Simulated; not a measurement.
# Charge state 0 of V_O (site 1) in LiMgVO4 (Cmcm), part 2 of 2

Aim: the structure, spin and electronic states of V_O (site 1) in LiMgVO4 (Cmcm) with charge 0. The model is a cell of 56 host atoms with 1 O taken out.

Plane-wave PAW DFT, PBEsol; relaxation and single points of a defect supercell.

So far: The starting structure; Relaxation, PBEsol.

## 3. Levels and charges at this geometry

Level of this step: plane-wave PAW DFT, PBEsol; single point of a neutral defect supercell on the structure relaxed with PBEsol.

Defect states can disperse in a cell of this size, so the energy is taken again at a 2×2×2 shifted mesh, on the relaxed structure. This run also reports how far each state near the gap is spread.

The sampling is now a 2×2×2 shifted mesh.

File q0.point/input.yaml:

```yaml
crystal:
  checkpoint: "../q0.relax.run"
  host: checkpoint
basis:
  ecutwfc: 420
  xc_grid: 2
hamiltonian:
  xc: pbesol
kpoints:
  mp_grid: { grid: [2, 2, 2], shift: [0.5, 0.5, 0.5] }
scf:
  occupations: { method: fermi_dirac, width: 0.01 }
  max_iter: 100
output:
  forces: true
  eigenvalues: true
  charged_corrections:
    epsilon: [3.63, 3.69, 3.6]
    static_epsilon: [12.15, 8.58, 7.38]
    defect_position: [0.757544, 0.492456, 0.262356]
  eigenstates: { localisation: true }
  populations: true
  band_densities: [{ bands: [v1, v1] }, { bands: [c1, c1] }]
  write_density: true
  write_potential: true
  volumetric_format: npy
checkpoint:
  read: "../q0.relax.run"
  write: "../q0.point.run"
  compress: false
  write_wavefunctions: false
  write_every: 100000
```

Started as:

```console
> dft run input.yaml --threads 4 --pin off --max-ram 7536MiB --backend cpu --events-out ev --progress --plain --runs-dir out
```

Numbers of over 12 decimals in the logs are rounded to 6 here.

The program printed:

```text
[...]
crystal.checkpoint: the structure is that of <dir>, a `relax` run, at its step 9: its result, under pbesol at a charge of 0 e; 55 atoms read, 0 with a starting moment; crystal.structure_sha256 for this input is
[...]
Crystal: 55 atoms, lattice volume = 599.453 Å³
Basis set: ecut = 420 eV, 11639 PW (Γ), exchange–correlation on 144×120×144 points (8 copies of the dense FFT grid, shifted against one another)
Bands: 252, of which v1, the nominal top of the filled ones, is band 197 counted from 1 (196 counted from 0)
Symmetry: 1 space group operations
[...]
k-points: 4 of 8 (time reversal used)
[...]
Stability of the state it starts from, as read at its close in the unpolarized treatment: not read negative (Ritz values of 1 − χ₀K, real part plus size of imaginary part, from 1.0 to 1.3, by its mixing steps under no symmetry)
[...]
iter 1 solved again at ethr=4.75e-7 eV; its pass at ethr=3.10e-3 eV (dr2=1.87e-3 eV) is discarded
[...]
SCF iter   9: F=-57447.385467 eV  HF=-57447.385468 eV  |F-HF|=4.57e-8  |Δ(HF+E_count)|=   9.69e-9  Δρ=3.14e-6  dr2=6.35e-8  ethr=2.54e-11  ⟨swp⟩=7.0  Hψ=5238  notcnv=0
SCF 1 converged in 9 iterations: F = -57447.385467 eV  dr2 = 6.35e-8
[...]
SCF converged after 9 iterations
Free energy (F): -57447.385467 eV
[...]
Internal energy: -57447.385467 eV  (E = F + TS)
E sigma→0 (E₀):  -57447.385467 eV
Fermi energy:    8.173240 eV
[...]
--- Forces (eV/Å), atoms counted from 1 ---
  atom   1  Li     0.00124683    -0.00342296    -0.00453420
  atom   2  Li     0.00318512     0.00031672     0.00944250
  [... 2 atoms left out ...]
  atom   5  Li     0.00184086    -0.00198506     0.00284566
  [... 1 atom left out ...]
  atom   7  Li     0.00592656     0.00556849    -0.00950459
  [... 1 atom left out ...]
  atom   9  Mg     0.01468310     0.00088008    -0.00462111
  [... 5 atoms left out ...]
  atom  15  Mg     0.00489281     0.00282265     0.00684167
  [... 7 atoms left out ...]
  atom  23  V     -0.03230352     0.01078483     0.02607723
  [... 14 atoms left out ...]
  atom  38  O     -0.00081391    -0.00336651     0.01401123
  [... 3 atoms left out ...]
  atom  42  O      0.00098575    -0.00654529    -0.01106407
  atom  43  O      0.02132151    -0.00678789    -0.01885528
  [... 4 atoms left out ...]
  atom  48  O     -0.00708338    -0.02000702    -0.01473760
  [... 2 atoms left out ...]
  atom  51  O      0.00129608    -0.01033606    -0.01315842
  [... 4 atoms left out ...]
  max |Σ_I F_I| component: 2.34e-5 eV/Å
--- Band table (eV) ---
[...]
[... further k-points left out ...]
--- Löwdin populations: 55 sites ---
  site symbol       q [e]
     0     Li      2.2903
     1     Li      2.2951
  [... 2 atoms left out ...]
     4     Li      2.3109
  [... 1 atom left out ...]
     6     Li      2.3472
  [... 1 atom left out ...]
     8     Mg      8.4451
  [... 5 atoms left out ...]
    14     Mg      8.4458
  [... 7 atoms left out ...]
    22      V     12.1475
  [... 14 atoms left out ...]
    37      O      6.7950
  [... 3 atoms left out ...]
    41      O      6.7755
    42      O      6.7956
  [... 4 atoms left out ...]
    47      O      6.9327
  [... 2 atoms left out ...]
    50      O      6.9522
  [... 4 atoms left out ...]
  spilling = 0.005694 (of n_electrons = 394.000000)
--- Band densities, each state counted as filled ---
  window                                       electrons  max residual (eV)  cut levels
  bands: [v1, v1]                               2.000000             3.5e-9           0
  bands: [c1, c1]                               2.000000             1.6e-4           0
```

Wall time 53 s (4 threads of Arm Neoverse V1, shared host); peak memory 3 GiB; 3.5 min of CPU time.

Under PBEsol at a 2×2×2 shifted mesh the largest force component on this structure is 0.04 eV/Å.

States next to the filling edge at the first k-point, on the run's own zero (eigenstates.tsv). The participation number counts the atoms that a state is spread over, of 55; bands count from 0.

| spin | band | energy (eV) | occupation | participation | largest share on | share |
| --- | --- | --- | --- | --- | --- | --- |
| both | 191 | 4.633 | 2.00 | 21.7 | O43 | 0.10 |
| both | 192 | 4.773 | 2.00 | 25.9 | O29 | 0.08 |
| both | 193 | 4.801 | 2.00 | 24.9 | O25 | 0.08 |
| both | 194 | 4.948 | 2.00 | 31.6 | O55 | 0.06 |
| both | 195 | 5.061 | 2.00 | 22.0 | O26 | 0.08 |
| both | 196 | 7.685 | 2.00 | 3.0 | V23 | 0.57 |
| both | 197 | 8.646 | 0.00 | 13.0 | V18 | 0.14 |
| both | 198 | 8.754 | 0.00 | 11.3 | V22 | 0.16 |
| both | 199 | 8.776 | 0.00 | 10.0 | V22 | 0.22 |
| both | 200 | 8.793 | 0.00 | 10.3 | V22 | 0.24 |
| both | 201 | 8.829 | 0.00 | 12.1 | V21 | 0.16 |

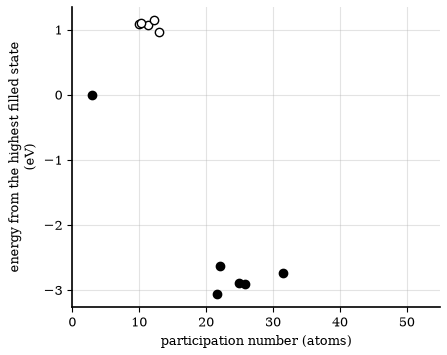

States next to the filling edge at the first k-point: energy against spread. Filled marks are occupied, open marks empty.

Under PBEsol at the first k-point of a 2×2×2 shifted mesh, the highest filled state is spread over 3 of 55 atoms, and the lowest empty one, 0.96 eV above it, is spread over 13 of 55 atoms.

Valence electrons by atom (Löwdin), nearest atoms first, with the excess over far atoms of the same element, which can also hold differences between inequivalent host sites (the log counts sites from 0):

| atom | distance from the centre (Å) | electrons | excess |
| --- | --- | --- | --- |
| V23 | 1.95 | 12.147 | 0.446 |
| Mg15 | 2.23 | 8.446 | 0.041 |
| Mg9 | 2.23 | 8.445 | 0.040 |
| Li7 | 2.38 | 2.347 | 0.056 |
| O51 | 2.78 | 6.952 | 0.125 |
| O48 | 2.81 | 6.933 | 0.106 |
| O38 | 2.82 | 6.795 | -0.032 |
| O43 | 2.82 | 6.796 | -0.032 |

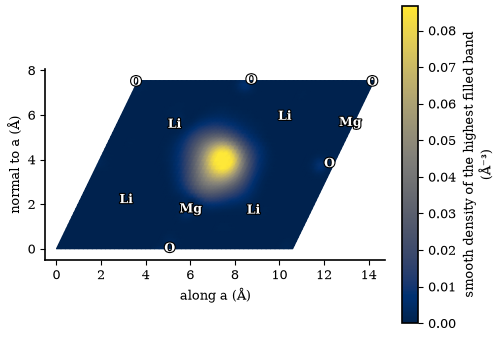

Smooth density of the highest filled band in the ab plane at fractional z = 0.262, through the centre, with atoms of Li and Mg and O within 0.45 Å of it.

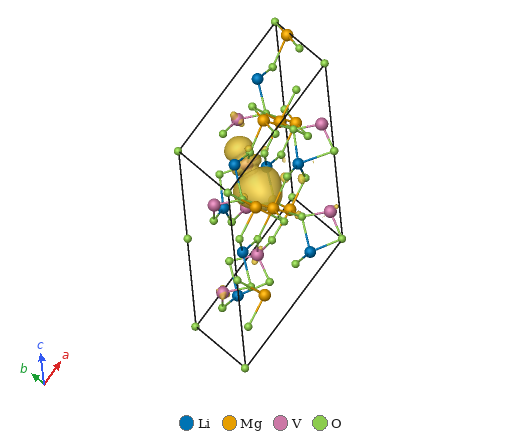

Surface of smooth density of the highest filled band = 0.023 Å⁻³, which holds about 70 % of the integral of its size. Bonds to atoms that aren't drawn are left out.

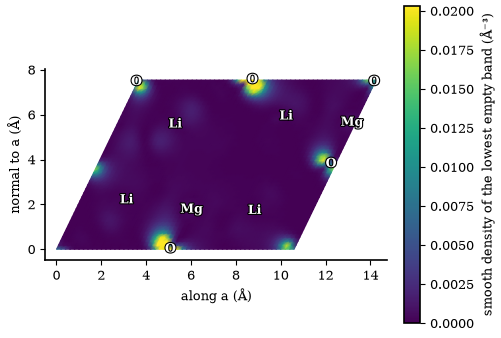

Smooth density of the lowest empty band in the ab plane at fractional z = 0.262, through the centre, with atoms of Li and Mg and O within 0.45 Å of it.

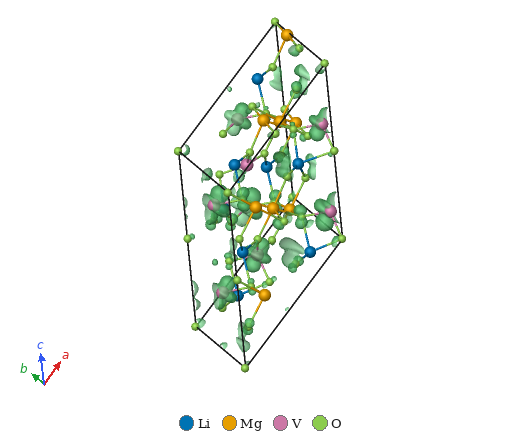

Surface of smooth density of the lowest empty band = 0.016 Å⁻³, which holds about 70 % of the integral of its size. Bonds to atoms that aren't drawn are left out.

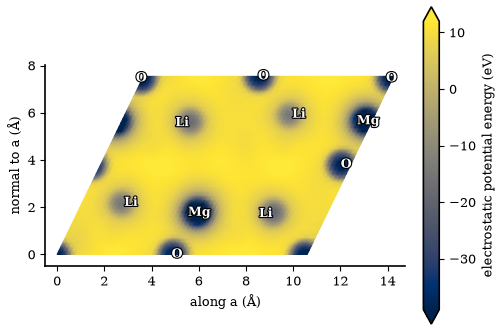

Electrostatic potential energy in the ab plane at fractional z = 0.262, through the centre, with atoms of Li and Mg and O within 0.45 Å of it. With pseudopotentials it is smooth inside the atoms' cores, unlike the true potential.

From the caveats of place-levels on the PBEsol run of this state at a 2×2×2 shifted mesh, each cut to its opening words:

- charge 0: its displacements don't fall off away from the defect: farther atoms stand 0.024 Å off the host's places

## 4. Summary of results

```yaml
charge: 0
total_moment: none, the run has no spin polarisation
energy_gained_in_the_first_finished_relaxation_of_this_state_as_set_up: 1.85 eV, from the randomly displaced start
largest_displacement_from_the_ideal_sites: 0.33 Å
atoms_nearest_to_the_centre: V 1.95, Mg 2.23, Mg 2.23, Li 2.38, O 2.78, O 2.81, O 2.82, O 2.82 Å
highest_filled_state_at_the_first_k_point: spread over 3 of 55 atoms
lowest_empty_state_at_the_first_k_point: 0.96 eV above it, spread over 13 of 55 atoms
```

What this shows: At charge 0 the cell relaxes by 1.85 eV from its start (a figure that depends in part on that start) in its first finished relaxation; after the last one (PBEsol) atoms stand up to 0.33 Å from the ideal sites; at the first k-point the highest filled state is spread over 3 of 55 atoms and the lowest empty one lies 0.96 eV above it. place-levels (PBEsol) holds charge 0 at 0 μB (lowest) and 2 μB (0.58 eV over the lowest), and puts (+1/0) at 2.95 eV and (0/−1) at 3.41 eV (with band filling) above the valence top, with a gap of 3.41 eV. The energy fell by 1.854 eV from the randomly displaced start; against the sites as typed, Li7 ends farthest off, by 0.33 Å, once the mean shift is taken out. Limits: the images are only 8.4 Å apart; PBEsol makes the gap too small and tends to spread out bound carriers.

[Logs are printed without paths, hosts, clocks, repeated set-up lines and the standing remarks that a program may print on its own settings, such as how far it seeks lower states.]

[Hosts, paths, dates, database ids (printed as entryN), source tags and the programs' standing remarks are cut or masked in the printed files.]

[A defect's name tells the site on which it was built; relaxed atoms can leave that site.]

[For some hosts the program warned that the k-mesh of the response run may be too coarse for force constants and the static dielectric constant; such warnings are not shown here.]
